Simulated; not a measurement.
# Optical spectrum of TaC, level by level, part 2 of 2

How far do the settings move the optical read-outs of TaC? The cell comes from an older database entry, whose edges can differ from later determinations, mostly by under a per cent.

DFT, PBE, plane-wave PAW, default files, scalar-relativistic, independent-particle optical response without local fields.

So far. Step 4 (Bands for a narrow window): The conductivity's main peak above 1 eV stays at 8.86 eV and the Drude plasma energy along the first axis stays at 8.29 eV, in 66 % of the base run's time. Step 5 (Functional RPBE): The conductivity's main peak above 1 eV goes from 8.86 to 8.89 eV and the Drude plasma energy along the first axis hardly moves (8.287 to 8.303 eV), at about the same cost.

The database entry behind the starting cell differs from later determinations by our own check (0.1 to 0.3 % short, probably kX units), so it need not match the best structure at ambient conditions.

## 6. Electronic temperature (continued)

The Im ε has structure finer than the step of the table below, so its rows give means over 1 eV, whole bins alone (the curve runs from 0.3 to 20 eV). Peaks (eV: height): base run 4.8: 18.7, 8.8: 12.5, 11.7: 6.72; electronic temperature 4.8: 19.0, 8.8: 12.5, 11.7: 6.71.

The runs together. The Im ε by photon energy; means over each step:

```
photon energy (eV)  base run  electronic temperature
                 1      34.9                    34.8
                 2      10.1                    10.0
                 3      6.55                    6.59
                 4      10.3                    10.0
                 5      15.9                    16.0
                 6      10.4                    10.4
                 7      9.70                    9.70
                 8      6.64                    6.65
                 9      7.61                    7.61
                10      5.10                    5.10
                11      4.08                    4.08
                12      5.53                    5.53
                13      3.43                    3.42
                14      2.19                    2.19
                15      1.89                    1.89
                16     0.985                   0.986
                17     0.920                   0.920
                18      1.27                    1.27
                19      1.13                    1.13
```

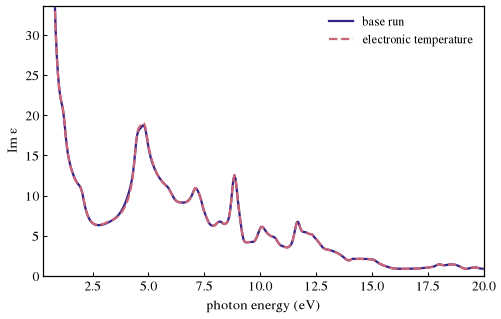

Im ε against photon energy.

The conductivity's main peak above 1 eV stays at 8.86 eV and the Drude plasma energy along the first axis stays at 8.29 eV, at 2.0 times the base run's time.

## 7. Denser mesh, 22×22×22

A change of the response mesh tests the sum over the zone.

The input, input.yaml:

```yaml
crystal:
  lattice:
    - [0.0, 2.223, 2.223]
    - [2.223, 0.0, 2.223]
    - [2.223, 2.223, 0.0]
  atoms:
    - { symbol: Ta, position: [0.0, 0.0, 0.0] }
    - { symbol: C, position: [0.5, 0.5, 0.5] }
kpoints:
  mp_grid: { grid: [11, 11, 11] }
scf:
  occupations: { method: fermi_dirac, width: 0.1 }
hamiltonian:
  xc: pbe
  pseudopotentials: { kind: paw }
output:
  optics:
    e_range: [0, 20]
    de: 0.05
    sigma: 0.1
    drude_damping: 0.2
    nscf_kmesh: { grid: [22, 22, 22] }
    bands: auto
```

Command:

```
$ dft run input.yaml --threads 2 --pin off --max-ram 5120MiB --backend cpu --events-out ev --progress --plain --runs-dir out
```

Numbers of over 12 decimals in the logs are rounded to 6 here.

The program printed:

```text
[...]
Crystal: 2 atoms, lattice volume = 21.971 Å³
Basis set: ecut = 420 eV, 411 PW (Γ)
Bands: 13, of which v1, the nominal top of the filled ones, is band 9 counted from 1 (8 counted from 0)
[...]
k-points: 56 of 1331
[...]
SCF 1 converged in 8 iterations: F = -10184.386447 eV  dr2 = 8.03e-13
[...]
SCF converged after 8 iterations
Free energy (F): -10184.386447 eV
[...]
Fermi energy:    20.211594 eV
[...]
(head of the table of spectra)
# intraband_term = drude
# n_periodic_directions = 3
[...]
# eps1_interband_at_0_completed(xx yy zz) = 43.296879 43.296879 43.296879
# k_sum = mesh_cells
# eps2_relative_error = 0.0077
# drude_weight_relative_error = 0.0013
# eps1_interband_at_0_relative_error = 0.0199
# f_sum_interband_n_eff(xx yy zz) = 15.430345 15.430345 15.430345
# f_sum_interband_n_eff_momentum_only(xx yy zz) = 12.644822 12.644822 12.644822
# fermi_ev = 20.163232
# fermi_mp_grid = 22 22 22
# fermi_mp_shift = 0 0 0
# occupation_method = fermi_dirac
# smearing_width_ev = 1e-1
# drude_damping_ev = 2e-1
[...]
# drude_plasma_energy_ev(xx yy zz) = 8.285784 8.285784 8.285784
# f_sum_intraband_n_eff(xx yy zz) = 1.093959 1.093959 1.093959
# f_sum_n_eff(xx yy zz) = 16.524304 16.524304 16.524304 of n_electrons = 17.000000
```

Wall time 33 s (2 threads of Arm Neoverse V2, shared host); peak memory 1.1 GiB.

Numbers from this step:

```
main peak of the optical conductivity above 1 eV, first axis : 8.855 eV
Drude plasma energy, first axis                              : 8.286 eV
spectra valid up to                                          : 56.0564 eV
program's estimate of the k-sum error in Im epsilon          : 0.77 %
electrons in the f-sum                                       : 16.52
```

The Im ε has structure finer than the step of the table below, so its rows give means over 1 eV, whole bins alone (the curve runs from 0.3 to 20 eV). Peaks (eV: height): base run 4.8: 18.7, 8.8: 12.5, 11.7: 6.72; denser mesh, 22×22×22 4.8: 18.7, 8.8: 12.5, 11.7: 6.72.

The runs together. Table of Im ε by photon energy; means over each step:

```
photon energy (eV)  base run  denser mesh, 22×22×22
                 1      34.9                   34.8
                 2      10.1                   10.1
                 3      6.55                   6.55
                 4      10.3                   10.3
                 5      15.9                   15.9
                 6      10.4                   10.4
                 7      9.70                   9.70
                 8      6.64                   6.65
                 9      7.61                   7.61
                10      5.10                   5.10
                11      4.08                   4.07
                12      5.53                   5.54
                13      3.43                   3.43
                14      2.19                   2.19
                15      1.89                   1.89
                16     0.985                  0.984
                17     0.920                  0.919
                18      1.27                   1.28
                19      1.13                   1.13
```

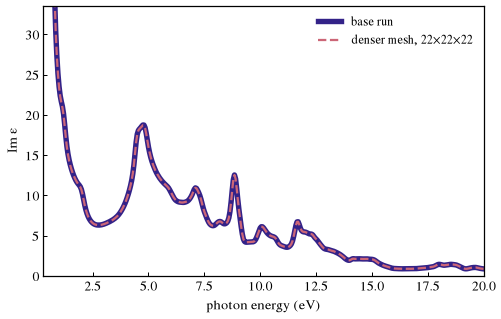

Im ε against photon energy.

The conductivity's main peak above 1 eV stays at 8.86 eV and the Drude plasma energy along the first axis stays at 8.29 eV, at 1.9 times the base run's time.

## 8. Runs side by side

Times are for 2 threads of Arm Neoverse V2, shared host. The series side by side:

```
no.                              run  Drude plasma energy, first axis (eV)  main peak of the optical conductivity above 1 eV, first axis (eV)   time  memory (GiB)
  1                         spectrum                                 8.287                                                              8.855   18 s          0.77
  2  bands of the ground state alone                                 8.286                                                              8.856  8.6 s          0.71
  3        bands for a narrow window                                 8.286                                                              8.855   12 s          0.72
  4                  functional RPBE                                 8.303                                                              8.889   18 s          0.77
  5           electronic temperature                                 8.294                                                              8.856   35 s          0.77
  6            denser mesh, 22×22×22                                 8.286                                                              8.855   33 s           1.1
```

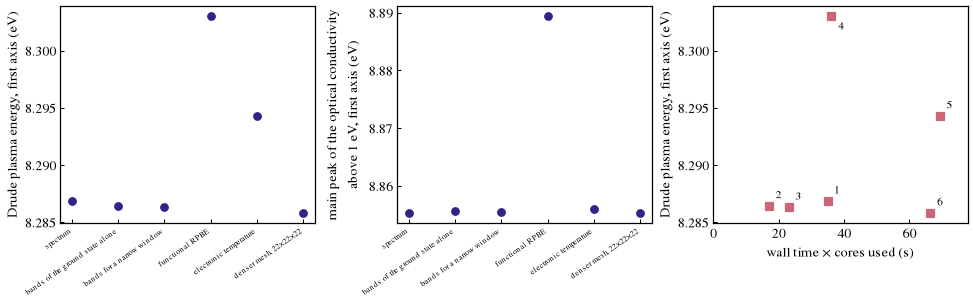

The series as plots; the last panel sets the first result against cost, with the runs numbered as in the table.

## 9. Outcome

| Item | Value |
| --- | --- |
| main peak of the optical conductivity above 1 eV, first axis | 8.86 eV |
| Drude plasma energy, first axis | 8.29 eV |

**Reading.** The Drude plasma energy along the first axis changes by under 1 % in “functional RPBE”, “electronic temperature”, “denser mesh, 22×22×22” and “bands for a narrow window”. Along x the bare Drude plasma energy is 8.3 eV; Re ε first rises through zero at 2.61 eV, far lower, because interband transitions screen the carriers. Im ε is 6.4 there, so the loss peak at that energy is weak. In the base run ε includes the program's bounded estimate of what the bands above those summed add. The carriers' damping of 0.2 eV is typed, not computed; at 0.8 eV the carriers give 73 % of Im ε along the first axis; the rest comes from the sum over bands, which at low energy also holds close bands and the noise of the mesh. Spin-orbit coupling is left out although heavy atoms are present. The Fermi-Dirac width of 0.1 eV acts as an electron temperature of 1200 K in the carriers' term.

[Logs are printed without paths, hosts, clocks, repeated set-up lines and the standing remarks that a program may print on its own settings, such as how far it seeks lower states.]

[Hosts, paths, dates, database ids (printed as entryN), source tags and the programs' standing remarks are cut or masked in the printed files.]
